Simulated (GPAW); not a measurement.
# How Be₂C absorbs light

Be₂C in the cubic space group Fm3̄m, with a = 4.330 Å. GPAW computed the response with LDA, with local fields in the random-phase approximation (RPA), on a mesh of 16 × 16 × 16 k-points, with Lorentzian lines of 0.30 eV full width, widened afterwards by a Gaussian of 0.47 eV to dampen the ripples of the k-mesh. The curve follows from the dielectric function.

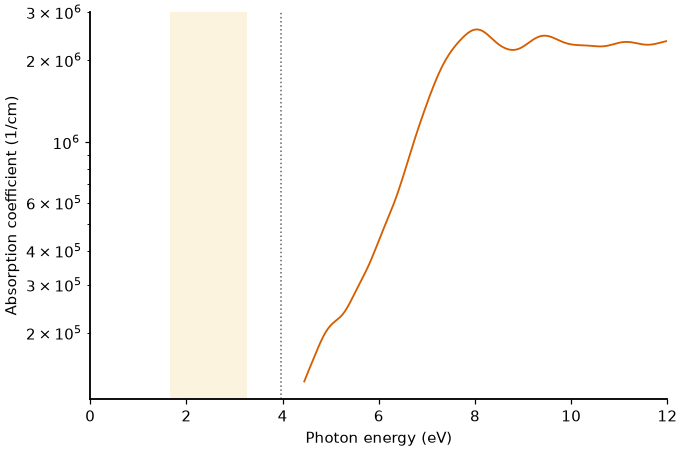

The dotted line marks the smallest vertical gap on the mesh, 3.97 eV. The absorption curve is drawn from 4.4 eV on, since nearer the gap the width of the lines shapes it. At 5.0 eV the coefficient is 210000 per cm, so the intensity falls to 1/e within 46.9 nm. Visible light is shaded.

Small bumps, above all near the onset, can be left over from the k-mesh. Excitons are missing, so measured absorption is stronger near its onset. The smallest gap of all, 1.16 eV on the mesh, is indirect; the weak absorption that sets in there needs phonons and is missing here. LDA as a rule gives too small gaps, so direct absorption probably starts at a higher energy in the real crystal.

Measured cost of this study's runs, whether or not they are used above (GPAW, LDA, Be2C, 3 atoms, cutoff 400 eV), all on 1 thread of Arm Neoverse V1, shared host:

| run | k-mesh | local-field cutoff | wall time |
| --- | --- | --- | --- |
| SCF | 9×9×9 | – | 4.3 s |
| states at fixed density | 16×16×16 | – | 19 s |
| dielectric function | 16×16×16 | 50 eV | 4.3 s |

Each time is that of one step. Some steps read the files of earlier runs, which need not all be listed here.
